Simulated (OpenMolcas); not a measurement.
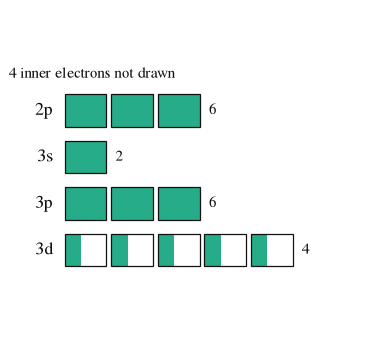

The outer shells of the leading configuration of the lowest level: a box for each of the 2l + 1 orbitals, shaded by the share of the shell that is filled, with the electron count at the right.

**Run report: Mn³⁺, multiconfigurational calculation (part 1 of 2)**

Mn³⁺, among 3 point charges of −2 e at 1.84 Å, trigonal planar (D3h), whose field is part of the energies. Computed at this level: state-averaged CASSCF, active space 4 electrons in the shell 3d, basis ANO-RCC-VDZP, DKH2 scalar Hamiltonian, spin-orbit coupling by RASSI with atomic mean-field integrals (OpenMolcas).

**Input file**
```
&GATEWAY
Coord
1

Mn 0.0 0.0 0.0
Basis=ANO-RCC-VDZP
Group=NoSym
NoMove
AngMom=0.0 0.0 0.0
AMFI
XField
3 Angstrom 0
1.840000 0.000000 0.000000 -2.000000
-0.920000 1.593487 0.000000 -2.000000
-0.920000 -1.593487 0.000000 -2.000000
&SEWARD
&RASSCF
FileOrb=start.orb
Symmetry=1
Spin=5
nActEl=4 0 0
Inactive=9
Ras2=5
CIRoot=5 5 1
SDav=5
CIMx=300
Iter=120 100
PrWF=0.3
OrbListing=Nothing
MaxOrb=0
>>> COPY $Project.JobIph JOB001
&RASSCF
FileOrb=start.orb
Symmetry=1
Spin=3
nActEl=4 0 0
Inactive=9
Ras2=5
CIRoot=45 45 1
SDav=45
CIMx=300
Iter=120 100
PrWF=0.3
OrbListing=Nothing
MaxOrb=0
>>> COPY $Project.JobIph JOB002
&RASSCF
FileOrb=start.orb
Symmetry=1
Spin=1
nActEl=4 0 0
Inactive=9
Ras2=5
CIRoot=50 50 1
SDav=50
CIMx=300
Iter=120 100
PrWF=0.3
OrbListing=Nothing
MaxOrb=0
>>> COPY $Project.JobIph JOB003
&RASSI
NrOfJobIphs=3 5 45 50
1 2 3 4 5
1 2 3 4 5 6 7 8 9 10 11 12 13 14 15 16 17 18 19 20 21 22 23 24 25 26 27
28 29 30 31 32 33 34 35 36 37 38 39 40 41 42 43 44 45
1 2 3 4 5 6 7 8 9 10 11 12 13 14 15 16 17 18 19 20 21 22 23 24 25 26 27
28 29 30 31 32 33 34 35 36 37 38 39 40 41 42 43 44 45 46 47 48 49 50
IphNames
JOB001
JOB002
JOB003
EJob
SpinOrbit
DIPRint=1.0
SOCoupling=1000.0
Subsets=2
Property=9
'ANGMOM' 1 'ANGMOM' 2 'ANGMOM' 3 'MLTPL  1' 1 'MLTPL  1' 2 'MLTPL  1' 3
'AMFI' 1 'AMFI' 2 'AMFI' 3
SOProperty=3
'ANGMOM' 1 'ANGMOM' 2 'ANGMOM' 3
```

The file start.orb holds starting orbitals from an earlier step. A driver script formed the levels outside the program, from RASSI's spin-orbit matrix and the active-space energies, averaged over the components of each term or state.

Run as:
```bash
OMP_NUM_THREADS=1 MOLCAS_MEM=1689 MOLCAS_PROJECT=a pymolcas a.inp > a.log  # once for each step of the input, in one work folder
```

**The program's output (extracts)**
```
--- SEWARD ---
Basis set label: MN.ANO-RCC...5S4P2D1F.

      Electronic valence basis set:
      ------------------
      Associated Effective Charge  25.000000 au
      Associated Actual Charge     25.000000 au
      Nuclear Model: Point charge

      Shell  nPrim  nBasis  Cartesian Spherical Contaminant
         s      21       5        X
         p      15       4        X
         d      10       2                 X
         f       6       1                 X
                  Relativistic Douglas-Kroll-Hess integrals:
                    - DKH order of Hamiltonian: 2
                    - DKH order of Properties : 0
                  Atomic mean-field integrals
--- RASSCF ---
Wave function specifications:
      -----------------------------

      Number of closed shell electrons          18
      Number of electrons in active shells       4
      Max number of holes in RAS1 space          0
      Max nr of electrons in RAS3 space          0
      Number of inactive orbitals                9
      Number of active orbitals                  5
      Number of secondary orbitals              20
      Spin quantum number                      2.0
      State symmetry                             1
Orbital specifications:
      -----------------------

      Symmetry species                           1
                                                 a
      Frozen orbitals                            0
      Inactive orbitals                          9
      Active orbitals                            5
      RAS1 orbitals                              0
      RAS2 orbitals                              5
      RAS3 orbitals                              0
      Secondary orbitals                        20
      Deleted orbitals                           0
      Number of basis functions                 34
      Number of CSFs                             5
      Number of root(s) required                 5
      Iter CI   SX   CI       RASSCF       Energy    max ROT     max BLB   max BLB  Level Ln srch  Step   QN
          iter iter root      energy       change     param      element    value   shift minimum  type update
 Nr of preliminary CI iterations:   1
      Total energies have been shifted. Add                -1000.00 au
        1   1    8    0  -160.40397157    0.00E+00  -1.85E-01*   7  20 1 -3.49E-01*  0.00   0.00    SX    NO
        2   1    8    0  -160.56400355   -1.60E-01* -6.79E-02    9  22 1  2.35E-01*  0.27   0.00    SX    NO
        3   1    8    0  -160.58682980   -2.28E-02*  3.11E-02    7  20 1 -7.82E-02*  0.13   0.00    SX    NO
        4   1    8    0  -160.59036340   -3.53E-03* -1.65E-02    9  22 1  4.25E-02*  0.19   0.00    SX    NO
        5   1    7    0  -160.59136424   -1.00E-03* -5.56E-03    7  20 1 -2.08E-02*  0.16   0.67    QN   YES
        6   1    6    0  -160.59169846   -3.34E-04*  3.18E-04    8  21 1 -4.83E-04*  0.17   1.02    QN   YES
        7   1    5    0  -160.59169864   -1.76E-07* -1.08E-04   12  16 1  6.47E-05   0.17   0.88    QN   YES
        8   1    4    0  -160.59169865   -1.32E-08* -8.23E-06    9  22 1  1.81E-05   0.17   1.00    QN   YES
        9   1    3    0  -160.59169865   -4.98E-10  -2.19E-06    7  14 1  4.87E-06   0.17   1.20    QN   YES
      Convergence after  9 iterations
       10   1    3    0  -160.59169865   -2.68E-11  -2.19E-06    9  19 1  4.08E-07   0.17   1.20    QN   YES
      Natural orbitals and occupation numbers for root  1
      sym 1:   1.000000   1.000000   1.000000   1.000000  -0.000000
      Natural orbitals and occupation numbers for root  2
      sym 1:  -0.000000   1.000000   1.000000   1.000000   1.000000
      Natural orbitals and occupation numbers for root  3
      sym 1:   1.000000   1.000000   1.000000   0.000000   1.000000
::    RASSCF root number  1 Total energy:  -1160.61842208
::    RASSCF root number  2 Total energy:  -1160.61842207
::    RASSCF root number  3 Total energy:  -1160.57720097
::    RASSCF root number  4 Total energy:  -1160.57720097
::    RASSCF root number  5 Total energy:  -1160.56724716
--- RASSCF ---
Wave function specifications:
      -----------------------------

      Number of closed shell electrons          18
      Number of electrons in active shells       4
      Max number of holes in RAS1 space          0
      Max nr of electrons in RAS3 space          0
      Number of inactive orbitals                9
      Number of active orbitals                  5
      Number of secondary orbitals              20
      Spin quantum number                      1.0
      State symmetry                             1
Orbital specifications:
      -----------------------

      Symmetry species                           1
                                                 a
      Frozen orbitals                            0
      Inactive orbitals                          9
      Active orbitals                            5
      RAS1 orbitals                              0
      RAS2 orbitals                              5
      RAS3 orbitals                              0
      Secondary orbitals                        20
      Deleted orbitals                           0
      Number of basis functions                 34
      Number of CSFs                            45
      Number of root(s) required                45
      Iter CI   SX   CI       RASSCF       Energy    max ROT     max BLB   max BLB  Level Ln srch  Step   QN
          iter iter root      energy       change     param      element    value   shift minimum  type update
 Nr of preliminary CI iterations:   1
      Total energies have been shifted. Add                -1000.00 au
        1   1    7    0  -160.42870220    0.00E+00   1.71E-02   10  23 1 -1.88E-02*  0.16   0.00    SX    NO
        2   1    7    0  -160.42982201   -1.12E-03* -5.68E-03    8  21 1 -2.07E-02*  0.13   0.00    SX    NO
        3   1    7    0  -160.42997691   -1.55E-04* -3.91E-03    7  22 1  7.69E-03*  0.14   0.00    SX    NO
        4   1    7    0  -160.43001832   -4.14E-05* -2.09E-03    7  22 1 -4.73E-03*  0.14   0.00    SX    NO
        5   1    7    0  -160.43003015   -1.18E-05* -7.72E-04    7  22 1  2.47E-03*  0.14   0.65    QN   YES
        6   1    4    0  -160.43003512   -4.98E-06*  8.16E-06   12  25 1 -9.09E-06   0.14   1.00    QN   YES
        7   1    3    0  -160.43003512   -3.52E-10  -3.16E-06    9  20 1 -2.97E-06   0.14   1.07    QN   YES
      Convergence after  7 iterations
        8   1    3    0  -160.43003512   -1.07E-11  -3.16E-06   12  16 1  3.38E-07   0.14   1.07    QN   YES
      Natural orbitals and occupation numbers for root  1
      sym 1:   0.526426   0.757049   1.433052   0.757048   0.526425
      Natural orbitals and occupation numbers for root  2
      sym 1:   0.526134   0.757286   1.433162   0.757286   0.526132
      Natural orbitals and occupation numbers for root  3
      sym 1:   1.015289   0.984094   0.980352   0.984390   0.035874
::    RASSCF root number  1 Total energy:  -1160.50748861
::    RASSCF root number  2 Total energy:  -1160.50743075
::    RASSCF root number  3 Total energy:  -1160.50613337
::    RASSCF root number  4 Total energy:  -1160.50613336
::    RASSCF root number  5 Total energy:  -1160.50593259
::    RASSCF root number  6 Total energy:  -1160.50593259
::    RASSCF root number  7 Total energy:  -1160.50587127
::    RASSCF root number  8 Total energy:  -1160.50088063
::    RASSCF root number  9 Total energy:  -1160.50088063
::    RASSCF root number 10 Total energy:  -1160.48832325
::    RASSCF root number 11 Total energy:  -1160.48832325
::    RASSCF root number 12 Total energy:  -1160.48798363
::    RASSCF root number 13 Total energy:  -1160.48203723
::    RASSCF root number 14 Total energy:  -1160.48192731
::    RASSCF root number 15 Total energy:  -1160.47995538
::    RASSCF root number 16 Total energy:  -1160.47995538
::    RASSCF root number 17 Total energy:  -1160.47050781
::    RASSCF root number 18 Total energy:  -1160.46945868
::    RASSCF root number 19 Total energy:  -1160.46945868
::    RASSCF root number 20 Total energy:  -1160.46873660
::    RASSCF root number 21 Total energy:  -1160.46873660
::    RASSCF root number 22 Total energy:  -1160.46208799
::    RASSCF root number 23 Total energy:  -1160.45899507
::    RASSCF root number 24 Total energy:  -1160.45899507
::    RASSCF root number 25 Total energy:  -1160.45760317
::    RASSCF root number 26 Total energy:  -1160.45760317
::    RASSCF root number 27 Total energy:  -1160.44589167
::    RASSCF root number 28 Total energy:  -1160.44589167
::    RASSCF root number 29 Total energy:  -1160.44357191
::    RASSCF root number 30 Total energy:  -1160.44345393
--- RASSCF ---
Wave function specifications:
      -----------------------------

      Number of closed shell electrons          18
      Number of electrons in active shells       4
      Max number of holes in RAS1 space          0
      Max nr of electrons in RAS3 space          0
      Number of inactive orbitals                9
      Number of active orbitals                  5
      Number of secondary orbitals              20
      Spin quantum number                      0.0
      State symmetry                             1
Orbital specifications:
      -----------------------

      Symmetry species                           1
                                                 a
      Frozen orbitals                            0
      Inactive orbitals                          9
      Active orbitals                            5
      RAS1 orbitals                              0
      RAS2 orbitals                              5
      RAS3 orbitals                              0
      Secondary orbitals                        20
      Deleted orbitals                           0
      Number of basis functions                 34
      Number of CSFs                            50
      Number of root(s) required                50
      Iter CI   SX   CI       RASSCF       Energy    max ROT     max BLB   max BLB  Level Ln srch  Step   QN
          iter iter root      energy       change     param      element    value   shift minimum  type update
 Nr of preliminary CI iterations:   1
      Total energies have been shifted. Add                -1000.00 au
        1   1    7    0  -160.34987313    0.00E+00  -7.98E-03   10  23 1 -9.05E-03*  0.13   0.00    SX    NO
        2   1    7    0  -160.35015143   -2.78E-04* -2.76E-03    9  20 1 -1.07E-02*  0.12   0.00    SX    NO
        3   1    7    0  -160.35019300   -4.16E-05* -1.86E-03    7  22 1  4.21E-03*  0.13   0.00    SX    NO
        4   1    7    0  -160.35020485   -1.19E-05* -1.01E-03    7  22 1 -2.63E-03*  0.12   0.00    SX    NO
        5   1    6    0  -160.35020848   -3.63E-06* -3.77E-04    7  22 1  1.42E-03*  0.12   0.64    QN   YES
        6   1    4    0  -160.35021014   -1.66E-06*  2.40E-06    8  18 1  3.01E-06   0.12   1.00    QN   YES
        7   1    3    0  -160.35021014   -5.66E-11  -8.87E-07    9  20 1 -1.24E-06   0.12   1.12    QN   YES
      Convergence after  7 iterations
        8   1    3    0  -160.35021014   -1.82E-12  -8.87E-07   12  16 1  9.30E-08   0.12   1.12    QN   YES
      Natural orbitals and occupation numbers for root  1
      sym 1:   0.358722   1.242110   0.798336   1.242110   0.358722
      Natural orbitals and occupation numbers for root  2
      sym 1:   0.270249   0.998710   1.003918   1.333042   0.394081
      Natural orbitals and occupation numbers for root  3
      sym 1:   0.269828   1.333042   1.003832   0.998710   0.394589
::    RASSCF root number  1 Total energy:  -1160.46250940
::    RASSCF root number  2 Total energy:  -1160.46054549
::    RASSCF root number  3 Total energy:  -1160.46054549
::    RASSCF root number  4 Total energy:  -1160.45486685
::    RASSCF root number  5 Total energy:  -1160.45486685
::    RASSCF root number  6 Total energy:  -1160.44754246
::    RASSCF root number  7 Total energy:  -1160.44751568
::    RASSCF root number  8 Total energy:  -1160.44322754
::    RASSCF root number  9 Total energy:  -1160.44322754
::    RASSCF root number 10 Total energy:  -1160.43839817
::    RASSCF root number 11 Total energy:  -1160.43189874
::    RASSCF root number 12 Total energy:  -1160.43189874
::    RASSCF root number 13 Total energy:  -1160.43157530
::    RASSCF root number 14 Total energy:  -1160.43157530
::    RASSCF root number 15 Total energy:  -1160.42830752
::    RASSCF root number 16 Total energy:  -1160.42827874
::    RASSCF root number 17 Total energy:  -1160.42504619
::    RASSCF root number 18 Total energy:  -1160.42504619
::    RASSCF root number 19 Total energy:  -1160.41905322
::    RASSCF root number 20 Total energy:  -1160.41905322
::    RASSCF root number 21 Total energy:  -1160.40873601
::    RASSCF root number 22 Total energy:  -1160.40873587
::    RASSCF root number 23 Total energy:  -1160.40714531
::    RASSCF root number 24 Total energy:  -1160.39310461
::    RASSCF root number 25 Total energy:  -1160.39310461
::    RASSCF root number 26 Total energy:  -1160.39194840
::    RASSCF root number 27 Total energy:  -1160.39194840
::    RASSCF root number 28 Total energy:  -1160.37823694
::    RASSCF root number 29 Total energy:  -1160.37736815
::    RASSCF root number 30 Total energy:  -1160.36354448
```

(Continued in part 2.) Outcome of the run: converged.

Run time: the OpenMolcas run behind this took 21 s of wall time on one thread of Arm Neoverse V2. The host was shared, so the time is rough.
